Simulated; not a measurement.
# Dielectric response of CaF2 (111) films

Aim: the electronic and static ε of fluorite CaF2 (111) from films of several thicknesses in a field.

Method: plane-wave DFT, PBE, built-in PAW, in the first sound run; inputs show where later runs differ.

The experiments to compare with:

“Microwave characterisation of CaF2 at cryogenic temperatures using a dielectric resonator technique” (2012, arxiv:1209.0110) reports for CaF2, fluorite, by TE011 dielectric resonator (Bridgman-grown crystal machined into a cylinder, 15 K): static dielectric constant (real relative permittivity at 29.25 GHz, 15 K) 6.483 ± 0.026 [Microwave value at 29.25 GHz; abstract gives 6.484 at 15 K; uncertainty dominated by …].

## Step 1: Starting point

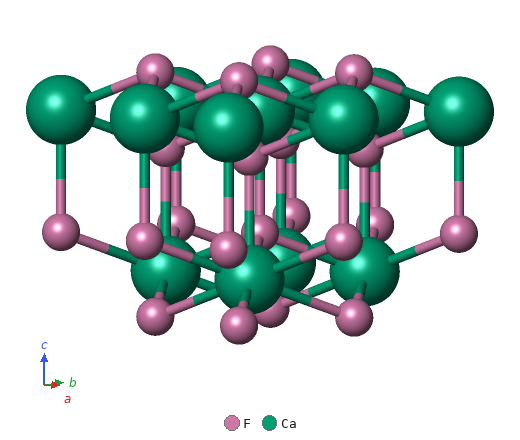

The starting structure, seen from the side, with the c axis up (fluorine pink, calcium teal). 2×2×1 cells are drawn. Some periodic images of atoms are drawn too.

The cell holds 6 atoms: 4 F and 2 Ca. Cell: a = 3.861 Å, b = 3.861 Å, c = 22.728 Å, α = 90.0°, β = 90.0°, γ = 120.0°. It derives from CaF2 (fluorite CaF2). Vacuum lies along c.

## Step 2: Relaxing the slab, 6 atoms, units 2

The structure is relaxed first, because levels and dipoles at a surface follow the positions of the outer atoms.

Contents of input.yaml:

```yaml
crystal:
  lattice:
    - [3.86080303, 0.0, 0.0]
    - [-1.93040151, 3.3435535, 0.0]
    - [0.0, 0.0, 22.7284987047]
  atoms:
    - { symbol: F, position: [0.66666667, 0.33333333, 0.3959786397] }
    - { symbol: Ca, position: [0.33333333, 0.66666667, 0.4306524265] }
    - { symbol: F, position: [0.0, 0.0, 0.4653262132] }
    - { symbol: F, position: [0.33333333, 0.66666667, 0.5346737868] }
    - { symbol: Ca, position: [0.0, 0.0, 0.5693475735] }
    - { symbol: F, position: [0.66666667, 0.33333333, 0.6040213603] }
kpoints:
  mp_grid: { grid: [12, 12, 1] }
hamiltonian:
  xc: pbe
scf:
  occupations: { method: fixed }
  convergence: { dr2_threshold: 1.0e-09 }
efield:
  axis: 3
  dipole_correction: true
  ramp_position: 0.97
  ramp_width: 0.06
relax:
  f_tol: 0.003
  max_steps: 100
output:
  eigenvalues: true
  write_potential: true
  write_density: true
  volumetric_format: npy
```

Command:

```
$ dft run input.yaml --threads 4 --pin off --max-ram 12288MiB --backend cpu --events-out ev --progress --plain --runs-dir out
```

Numbers of over 12 decimals in the logs are rounded to 6 here.

Output:

```text
Engine: dft, aarch64-unknown-linux-gnu
Pseudopotentials: kind: paw
Pseudopotential: F, paw, valence charge 7, recommended cutoff 420 eV (normal), F.paw
Pseudopotential: Ca, paw, valence charge 10, recommended cutoff 420 eV (normal), Ca.paw
Functional definition: PBE
  parameter kappa = 0.804
  parameter beta = 0.066725
  exchange = pbe_x(kappa = kappa, mu = beta*pi^2/3)
  correlation = pbe_c(beta = beta)
Crystal: 6 atoms, lattice volume = 293.398 Å³
Basis set: ecut = 420 eV, 5787 PW (Γ), exchange–correlation on 54×54×320 points (8 copies of the dense FFT grid, shifted against one another)
Bands: 30, of which v1, the nominal top of the filled ones, is band 24 counted from 1 (23 counted from 0)
Symmetry: 6 space group operations
k-points: 19 of 144 (time reversal used)
Non-local potential: F, projectors of the file, l = 0: 2, l = 1: 2, l = 2: 1
Non-local potential: Ca, projectors of the file, l = 0: 3, l = 1: 2, l = 2: 2
PAW form: soft (Blöchl's): semilocal exchange-correlation on the pseudo side does not see the compensation charge
PAW one-centre angular grid: F, 110 points (default); XC on 64 Gauss nodes
PAW one-centre angular grid: Ca, 110 points (default); XC on 64 Gauss nodes
Initial density: superposition of atomic densities (neutral atoms: chi_scale 0, normalization atom), corrected by the library's trained network
Initial wavefunctions: pseudopotential atomic-orbital guess
Functional: x = pbe(κ = 0.804, μ = 0.219515), c = pbe(β = 0.066725)
SCF iter   1: F=—  HF=-6879.047598 eV  |F-HF|=—  |Δ(HF+E_count)|=         —  Δρ=6.73e-4  dr2=4.70e-3  ethr=1.77e-3  p=0.000 e·Å  D=2.64e-14 V/Å  ΔV_dip=-0.00 eV  dr2_dipole=1.31e-12  V_vac-E_F(+/−)=7.78/7.78 eV  ⟨swp⟩=6.5  Hψ=2500  notcnv=0  defer=68
efield: sawtooth ramp at fractional position 0.9700 (set: `efield.ramp_position`, or a place that a band, a saddle search or an elastic batch's reference lends), width 0.0600; the density the first Hamiltonian is built on has a dipole p = 0.000 e·Å; the dipole correction subtracts the counter field D = 2.64e-14 V/Å, which shifts the + side's vacuum level by -0.00 eV against the − side's; the planar-averaged density in the ramp window peaks in size at 3.9e-6 e/Å³
preconditioner: auto → Resta (q_TF=auto, 2.018 Å⁻¹)  ε∞=1.7  [insulator: Δε(μ)=6.479 eV  Ē_g=17.459 eV  n_scr=44 (ndim 8)  ℏωp=14.4 eV  f_vac=0.696  ε∞_Penn≈1.7  vacuum switching on, ρ_ref=2.2e-2 e/Å³]
SCF iter   2: F=—  HF=-6879.049032 eV  |F-HF|=—  |Δ(HF+E_count)|=   1.43e-3  Δρ=5.45e-4  dr2=8.15e-4  ethr=9.78e-6  p=-0.000 e·Å  D=-6.07e-7 V/Å  ΔV_dip=0.00 eV  dr2_dipole=1.06e-14  V_vac-E_F(+/−)=7.87/7.87 eV  ⟨swp⟩=5.4  Hψ=1459  notcnv=0  defer=75
density mixer auto → msr1: gapped (density of states about μ 0.00 of a free-electron gas's, 44 screened modes)
SCF iter   3: F=—  HF=-6879.048970 eV  |F-HF|=—  |Δ(HF+E_count)|=   6.27e-5  Δρ=2.73e-4  dr2=1.81e-4  ethr=1.70e-6  p=-0.000 e·Å  D=-5.02e-7 V/Å  ΔV_dip=0.00 eV  dr2_dipole=1.86e-12  V_vac-E_F(+/−)=7.93/7.93 eV  ⟨swp⟩=2.7  Hψ=984  notcnv=0  defer=75
SCF iter   4: F=—  HF=-6879.048973 eV  |F-HF|=—  |Δ(HF+E_count)|=   3.78e-6  Δρ=6.88e-5  dr2=1.07e-5  ethr=3.78e-7  p=-0.000 e·Å  D=-2.35e-8 V/Å  ΔV_dip=0.00 eV  dr2_dipole=2.78e-13  V_vac-E_F(+/−)=7.95/7.95 eV  ⟨swp⟩=2.3  Hψ=795  notcnv=0  defer=75
SCF iter   5: F=—  HF=-6879.048998 eV  |F-HF|=—  |Δ(HF+E_count)|=   2.46e-5  Δρ=2.72e-5  dr2=1.19e-6  ethr=2.22e-8  p=-0.000 e·Å  D=-3.41e-7 V/Å  ΔV_dip=0.00 eV  dr2_dipole=3.52e-13  V_vac-E_F(+/−)=7.96/7.96 eV  ⟨swp⟩=2.5  Hψ=1013  notcnv=0  defer=75
SCF iter   6: F=—  HF=-6879.049058 eV  |F-HF|=—  |Δ(HF+E_count)|=   5.99e-5  Δρ=1.28e-5  dr2=3.21e-7  ethr=2.47e-9  p=-0.000 e·Å  D=-1.20e-7 V/Å  ΔV_dip=0.00 eV  dr2_dipole=5.17e-15  V_vac-E_F(+/−)=7.96/7.96 eV  ⟨swp⟩=2.0  Hψ=1022  notcnv=0  defer=75
SCF iter   7: F=—  HF=-6879.049058 eV  |F-HF|=—  |Δ(HF+E_count)|=   2.41e-8  Δρ=1.77e-6  dr2=5.91e-9  ethr=6.69e-10  p=-0.000 e·Å  D=-1.06e-7 V/Å  ΔV_dip=0.00 eV  dr2_dipole=2.28e-17  V_vac-E_F(+/−)=7.96/7.96 eV  ⟨swp⟩=2.0  Hψ=771  notcnv=0  defer=75
iter 8 did not close the SCF: its close was put off until two iterations running show no level that it waits for move by more than its bar (scf_convergence_deferred on its scf_iter line)
SCF iter   8: F=-6879.049058 eV  HF=-6879.049058 eV  |F-HF|=2.74e-10  |Δ(HF+E_count)|=   1.63e-8  Δρ=3.85e-7  dr2=2.80e-10  ethr=2.08e-12  p=-0.000 e·Å  D=-1.09e-7 V/Å  ΔV_dip=0.00 eV  dr2_dipole=5.25e-14  V_vac-E_F(+/−)=7.96/7.96 eV  ⟨swp⟩=28.9  Hψ=5920  notcnv=0
iter 9 did not close the SCF: its close was put off until two iterations running show no level that it waits for move by more than its bar (scf_convergence_deferred on its scf_iter line)
SCF iter   9: F=-6879.049058 eV  HF=-6879.049058 eV  |F-HF|=1.09e-11  |Δ(HF+E_count)|=  4.61e-10  Δρ=8.06e-8  dr2=1.19e-11  ethr=1.00e-12  p=0.000 e·Å  D=5.61e-8 V/Å  ΔV_dip=-0.00 eV  dr2_dipole=1.37e-14  V_vac-E_F(+/−)=7.96/7.96 eV  ⟨swp⟩=5.9  Hψ=3161  notcnv=0
SCF iter  10: F=-6879.049058 eV  HF=-6879.049058 eV  |F-HF|=1.82e-11  |Δ(HF+E_count)|=  4.55e-12  Δρ=3.29e-8  dr2=1.96e-12  ethr=1.00e-12  p=-0.000 e·Å  D=-3.40e-9 V/Å  ΔV_dip=0.00 eV  dr2_dipole=4.31e-17  V_vac-E_F(+/−)=7.96/7.96 eV  ⟨swp⟩=5.5  Hψ=2582  notcnv=0
SCF 1 converged in 10 iterations: F = -6879.049058 eV  dr2 = 1.96e-12
  greatest PAW one-centre occupation: 0.995 electrons in one spin orbital (limit 2), on the Ca atom at site 1 (counted from 0), in its partial waves of l = 0
relax step   1: F+E_penalty+E_count = -6879.04905794 eV  Δ(F+E_penalty+E_count) = +0.000e0 eV  max|allowed force component| = 1.706e-1 eV/Å  Δτ_max = 0.0000 Å  (10 SCF iters, accepted)
Initial density: handed on by an earlier stage of this run
Initial wavefunctions: those handed on with the density
iter 1 solved again at ethr=7.46e-5 eV; its pass at ethr=3.10e-3 eV (dr2=3.58e-2 eV) is discarded
SCF iter   1: F=—  HF=-6879.073123 eV  |F-HF|=—  |Δ(HF+E_count)|=         —  Δρ=2.61e-3  dr2=3.55e-2  ethr=7.46e-5  p=-0.000 e·Å  D=-3.40e-9 V/Å  ΔV_dip=0.00 eV  dr2_dipole=1.52e-13  V_vac-E_F(+/−)=7.95/7.95 eV  ⟨swp⟩=1.6  Hψ=2098  notcnv=0  defer=70
efield: sawtooth ramp at fractional position 0.9700 (set: `efield.ramp_position`, or a place that a band, a saddle search or an elastic batch's reference lends), width 0.0600; the density the first Hamiltonian is built on has a dipole p = -0.000 e·Å; the dipole correction subtracts the counter field D = -3.40e-9 V/Å, which shifts the + side's vacuum level by +0.00 eV against the − side's; the planar-averaged density in the ramp window peaks in size at 2.9e-7 e/Å³
[...]
SCF iter   8: F=-6879.058333 eV  HF=-6879.058333 eV  |F-HF|=5.08e-10  |Δ(HF+E_count)|=   5.36e-9  Δρ=6.41e-7  dr2=7.57e-10  ethr=2.08e-12  p=-0.000 e·Å  D=-1.22e-7 V/Å  ΔV_dip=0.00 eV  dr2_dipole=5.54e-14  V_vac-E_F(+/−)=8.17/8.17 eV  ⟨swp⟩=17.6  Hψ=4504  notcnv=0
SCF 2 converged in 8 iterations: F = -6879.058333 eV  dr2 = 7.57e-10
relax step   2: F+E_penalty+E_count = -6879.05833254 eV  Δ(F+E_penalty+E_count) = -9.275e-3 eV  max|allowed force component| = 6.602e-2 eV/Å  Δτ_max = 0.0741 Å  (8 SCF iters, accepted)
SCF iter   1: F=—  HF=-6879.060635 eV  |F-HF|=—  |Δ(HF+E_count)|=         —  Δρ=6.79e-4  dr2=2.53e-3  ethr=4.92e-5  p=-0.000 e·Å  D=-1.22e-7 V/Å  ΔV_dip=0.00 eV  dr2_dipole=5.90e-13  V_vac-E_F(+/−)=8.18/8.18 eV  ⟨swp⟩=3.1  Hψ=1208  notcnv=0  defer=75
efield: sawtooth ramp at fractional position 0.9700 (set: `efield.ramp_position`, or a place that a band, a saddle search or an elastic batch's reference lends), width 0.0600; the density the first Hamiltonian is built on has a dipole p = -0.000 e·Å; the dipole correction subtracts the counter field D = -1.22e-7 V/Å, which shifts the + side's vacuum level by +0.00 eV against the − side's; the planar-averaged density in the ramp window peaks in size at 4.5e-8 e/Å³
preconditioner: auto → Resta (q_TF=auto, 2.018 Å⁻¹)  ε∞=1.7  [insulator: Δε(μ)=6.657 eV  Ē_g=17.402 eV  n_scr=44 (ndim 8)  ℏωp=14.4 eV  f_vac=0.690  ε∞_Penn≈1.7  vacuum switching on, ρ_ref=2.2e-2 e/Å³]
SCF iter   2: F=—  HF=-6879.059692 eV  |F-HF|=—  |Δ(HF+E_count)|=   9.43e-4  Δρ=2.75e-4  dr2=3.71e-4  ethr=5.28e-6  p=0.000 e·Å  D=1.51e-7 V/Å  ΔV_dip=-0.00 eV  dr2_dipole=4.71e-13  V_vac-E_F(+/−)=8.13/8.13 eV  ⟨swp⟩=2.5  Hψ=889  notcnv=0  defer=75  κ⁻¹=1.0e0(r=1)
density mixer auto → broyden: gapped, where msr1 would fit the directions that read negative (density of states about μ 0.00 of a free-electron gas's, 44 screened modes)
SCF iter   3: F=—  HF=-6879.059551 eV  |F-HF|=—  |Δ(HF+E_count)|=   1.41e-4  Δρ=7.94e-5  dr2=9.52e-6  ethr=7.73e-7  p=-0.000 e·Å  D=-2.22e-7 V/Å  ΔV_dip=0.00 eV  dr2_dipole=2.37e-13  V_vac-E_F(+/−)=8.11/8.11 eV  ⟨swp⟩=2.0  Hψ=800  notcnv=0  defer=75  κ⁻¹=3.2e-2(r=2)
SCF iter   4: F=—  HF=-6879.059549 eV  |F-HF|=—  |Δ(HF+E_count)|=   1.40e-6  Δρ=3.48e-5  dr2=1.64e-6  ethr=1.98e-8  p=-0.000 e·Å  D=-6.94e-8 V/Å  ΔV_dip=0.00 eV  dr2_dipole=1.08e-15  V_vac-E_F(+/−)=8.10/8.10 eV  ⟨swp⟩=2.2  Hψ=925  notcnv=0  defer=57  κ⁻¹=4.2e-3(r=3)
SCF iter   5: F=—  HF=-6879.059611 eV  |F-HF|=—  |Δ(HF+E_count)|=   6.12e-5  Δρ=9.10e-6  dr2=1.17e-7  ethr=3.41e-9  p=-0.000 e·Å  D=-5.77e-8 V/Å  ΔV_dip=0.00 eV  dr2_dipole=9.14e-17  V_vac-E_F(+/−)=8.10/8.10 eV  ⟨swp⟩=2.0  Hψ=755  notcnv=0  defer=31  κ⁻¹=3.3e-4(r=4)
SCF iter   6: F=—  HF=-6879.059611 eV  |F-HF|=—  |Δ(HF+E_count)|=   1.06e-7  Δρ=2.78e-6  dr2=8.27e-9  ethr=2.43e-10  p=-0.000 e·Å  D=-6.17e-8 V/Å  ΔV_dip=0.00 eV  dr2_dipole=1.79e-16  V_vac-E_F(+/−)=8.10/8.10 eV  ⟨swp⟩=2.2  Hψ=802  notcnv=0  defer=31  κ⁻¹=1.7e-5(r=5)
SCF iter   7: F=—  HF=-6879.059611 eV  |F-HF|=—  |Δ(HF+E_count)|=   6.75e-9  Δρ=1.24e-6  dr2=1.33e-9  ethr=2.08e-12  p=-0.000 e·Å  D=-6.61e-8 V/Å  ΔV_dip=0.00 eV  dr2_dipole=6.22e-14  V_vac-E_F(+/−)=8.10/8.10 eV  ⟨swp⟩=16.5  Hψ=4460  notcnv=0  κ⁻¹=2.4e-6(r=6)
iter 8 did not close the SCF: its close was put off until two iterations running show no level that it waits for move by more than its bar (scf_convergence_deferred on its scf_iter line)
SCF iter   8: F=-6879.059611 eV  HF=-6879.059611 eV  |F-HF|=9.09e-11  |Δ(HF+E_count)|=   1.46e-9  Δρ=1.76e-7  dr2=4.99e-11  ethr=2.08e-12  p=0.000 e·Å  D=5.06e-8 V/Å  ΔV_dip=-0.00 eV  dr2_dipole=3.05e-16  V_vac-E_F(+/−)=8.10/8.10 eV  ⟨swp⟩=7.4  Hψ=3186  notcnv=0  κ⁻¹=3.2e-8(r=7)
SCF iter   9: F=-6879.059611 eV  HF=-6879.059611 eV  |F-HF|=1.27e-11  |Δ(HF+E_count)|=  9.64e-11  Δρ=6.75e-8  dr2=6.82e-12  ethr=1.00e-12  p=0.000 e·Å  D=4.86e-8 V/Å  ΔV_dip=-0.00 eV  dr2_dipole=2.79e-17  V_vac-E_F(+/−)=8.10/8.10 eV  ⟨swp⟩=5.4  Hψ=2834  notcnv=0
SCF 3 converged in 9 iterations: F = -6879.059611 eV  dr2 = 6.82e-12
  greatest PAW one-centre occupation: 0.995 electrons in one spin orbital (limit 2), on the Ca atom at site 4 (counted from 0), in its partial waves of l = 0
relax step   3: F+E_penalty+E_count = -6879.05961077 eV  Δ(F+E_penalty+E_count) = -1.278e-3 eV  max|allowed force component| = 2.428e-3 eV/Å  Δτ_max = 0.0195 Å  (9 SCF iters, accepted)
WARN: The output density's exchange-correlation potential varies sharply where the density is thin. Do not read a vacuum level from v_tot or v_xc, or from such a field of the output density. On a cell that repeats whose density bears no net charge and no dipole along the vacuum's axis use v_es (v_loc + v_h of the components); under efield.dipole_correction with no amplitude use v_es + v_field, which holds any externa [...]
SCF converged after 9 iterations
Stability not checked: this state was not tested for a lower state beside it, because the mixer in use, unlike msr1, does not test its closes by its own steps (another_mixer; see scf.mixing.algorithm and scf.lower_state_search)
Free energy (F): -6879.059611 eV
Harris-Foulkes:  -6879.059611 eV  (|F-HF|=1.27e-11)
Internal energy: -6879.059611 eV  (E = F + TS)
E sigma→0 (E₀):  -6879.059611 eV
Fermi energy:    -4.900946 eV
Dipole field:    D = 0.000000 V/Å  (p = 0.000000 e·Å, saw-weighted, corrected)
Work function:   Φ+ = 8.1046 eV   Φ− = 8.1046 eV
Levels:          The Fermi level and band energies are counted from a zero that moves with the ramp; work functions are not
--- Per-component energies (eV) ---
  E_band       = -765.001211
  E_kinetic    = 1383.332056
  E_local      = -36502.685201  (includes V_loc(G=0)·N_el)
  E_nonlocal   = 419.733070
  E_hartree    = 17541.423691
  E_xc         = -596.716935
  E_vxc        = -755.284008  (∫ρ·V_xc dr)
  E_paw        = -2518.507030  (= ΣΔE_a)
  E_vpaw       = -392.952789  (= ΣTr[D̂ρ^β])
  E_aug_tail   = 0.008203  (compensation charges beyond the density's cutoff)
  E_efield     = 0.000000  (sawtooth field / dipole correction)
  E_vefield    = -0.000000  (∫n·V_field dr)
  E_ewald      = 13394.352535
  E_smearing   = -0.000000  (= −TS)
  E_closure    = -0.000000  (closes the sum)
  Σ components = -6879.059611   (vs F -6879.059611, Δ=0.00e0)
--- Forces (eV/Å), atoms counted from 1 ---
  atom   1  F      0.00000000     0.00000000    -0.00239950
  atom   2  Ca    -0.00000000    -0.00000000     0.00000515
  atom   3  F     -0.00000000    -0.00000000    -0.00242671
  atom   4  F      0.00000000     0.00000000     0.00242765
  atom   5  Ca     0.00000000     0.00000000    -0.00000620
  atom   6  F     -0.00000000    -0.00000000     0.00239961
  max |Σ_I F_I| component: 1.56e-8 eV/Å
--- Band table (eV; the first three rows and the last of 19) ---
  k-point 0: bands = [... 20 lower, -5.2869, -5.1929, -5.1084, -5.1084, 1.7162, 2.1147, 3.2185, 3.7879, ... 2 higher]
  k-point 1: bands = [... 20 lower, -5.2886, -5.1579, -5.1133, -5.1111, 1.8374, 2.2030, 3.3161, 3.7995, ... 2 higher]
  k-point 2: bands = [... 20 lower, -5.2505, -5.1332, -5.1199, -5.0718, 2.1687, 2.4578, 3.5845, 3.7275, ... 2 higher]
  k-point 18: bands = [... 20 lower, -5.1669, -5.1669, -5.1125, -4.9361, 3.5106, 3.8102, 3.8102, 4.1185, ... 2 higher]
--- Relaxed structure (3 steps of the walk, 3 accepted, 0 SCFs on fresh bases) ---
  F+E_penalty+E_count = -6879.05961077 eV   max|allowed force component| = 2.428e-3 eV/Å
  atoms:
    - { symbol: F, position: [0.666667, 0.333333, 0.393578] }
    - { symbol: Ca, position: [0.333333, 0.666667, 0.429985] }
    - { symbol: F, position: [-1.3277381542272518e-19, 0, 0.465936] }
    - { symbol: F, position: [0.333333, 0.666667, 0.534064] }
    - { symbol: Ca, position: [-1.453917114250707e-19, 0, 0.570015] }
    - { symbol: F, position: [0.666667, 0.333333, 0.606422] }
```

Wall time 16 s (4 threads of Arm Neoverse V1, shared host); peak memory 0.63 GiB.

The steps of the relaxation:

| step | energy less that of the first step (eV) | largest force component (eV/Å) |
| --- | --- | --- |
| 1 | 0.0000 | 0.1706 |
| 2 | -0.0093 | 0.0660 |
| 3 | -0.0106 | 0.0024 |

The run keeps the 6 symmetry operations that it works with, so distortions that break them were not tested.

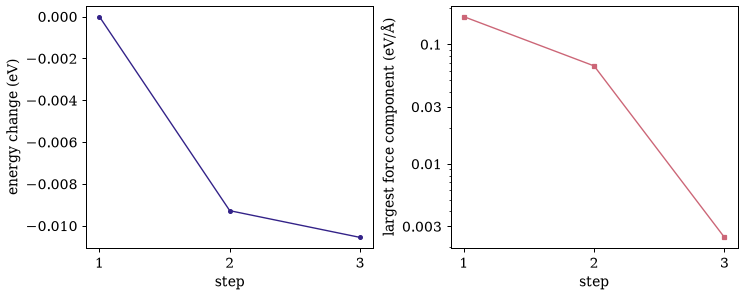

Energy and largest force along the relaxation.

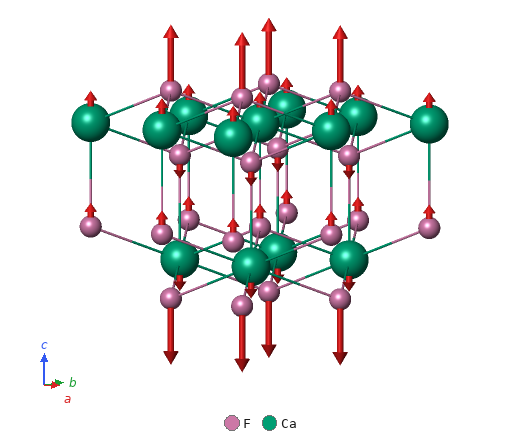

Displacements in the relaxation, exaggerated; the longest in the cell stands for 0.05 Å. 2×2×1 cells are drawn. Some periodic images of atoms are drawn too.

The atoms that moved most (Å):

| atom | dx | dy | dz | length |
| --- | --- | --- | --- | --- |
| F6 | 0.000 | 0.000 | 0.055 | 0.055 |
| F1 | 0.000 | 0.000 | -0.055 | 0.055 |
| Ca5 | 0.000 | 0.000 | 0.015 | 0.015 |
| Ca2 | 0.000 | 0.000 | -0.015 | 0.015 |
| F4 | 0.000 | 0.000 | -0.014 | 0.014 |
| F3 | 0.000 | 0.000 | 0.014 | 0.014 |

Final coordinates:

```xyz
6
Lattice="3.8608 0.0000 0.0000 -1.9304 3.3436 0.0000 0.0000 0.0000 22.7285" Properties=species:S:1:pos:R:3
F     1.9304    1.1145    8.9454
Ca    0.0000    2.2290    9.7729
F     0.0000    0.0000   10.5900
F     0.0000    2.2290   12.1385
Ca    0.0000    0.0000   12.9556
F     1.9304    1.1145   13.7831
```

This step gave:

* gap on the k-mesh: 6.617 eV
* dipole along the normal: 8.83e-8 e·Å
* ionisation energy, upper face: 8.105 eV
* electron affinity, upper face: 1.488 eV

Running mean over 3.152 Å of the planar mean; the ramp of the sawtooth is left out. The electron's electrostatic potential energy less the highest filled level by z:

| z (Å) | electron's electrostatic potential energy less the highest filled level (eV) |
| --- | --- |
| 3 | 8.10 |
| 4 | 8.10 |
| 5 | 8.10 |
| 6 | 8.09 |
| 7 | 7.68 |
| 8 | 4.67 |
| 9 | 1.00 |
| 10 | -0.157 |
| 11 | -0.0909 |
| 12 | -0.0937 |
| 13 | -0.134 |
| 14 | 1.88 |
| 15 | 5.70 |
| 16 | 7.96 |
| 17 | 8.10 |
| 18 | 8.10 |
| 19 | 8.10 |

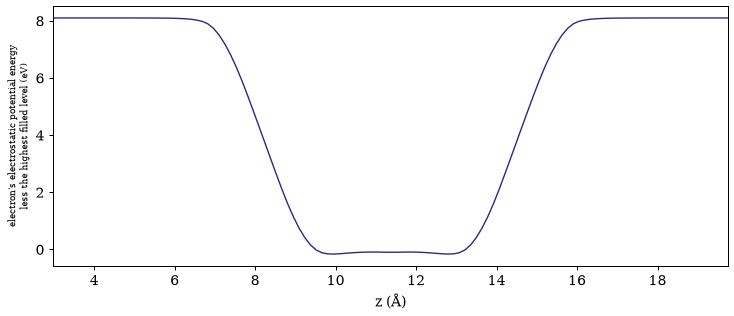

Electron's electrostatic potential energy less the highest filled level, plotted against z.

The relaxation took 3 steps and lowered the energy by 0.011 eV; the largest force on the free atoms ends at 0.0024 eV/Å.

The gap is 6.62 eV, with the valence edge 8.10 eV and the conduction edge 1.49 eV under the upper vacuum level.

(Part 1 of 5 ends here.)

[Logs are printed without paths, hosts, clocks, repeated set-up lines and the standing remarks that a program may print on its own settings, such as how far it seeks lower states.]

[Hosts, paths, dates, database ids (printed as entryN), source tags and the programs' standing remarks are cut or masked in the printed files.]

[Maps of the electrostatic potential energy from the program leave out the sawtooth potential of an applied field or a dipole correction, so their vacuum need not be flat; planar profiles and work functions include it.]
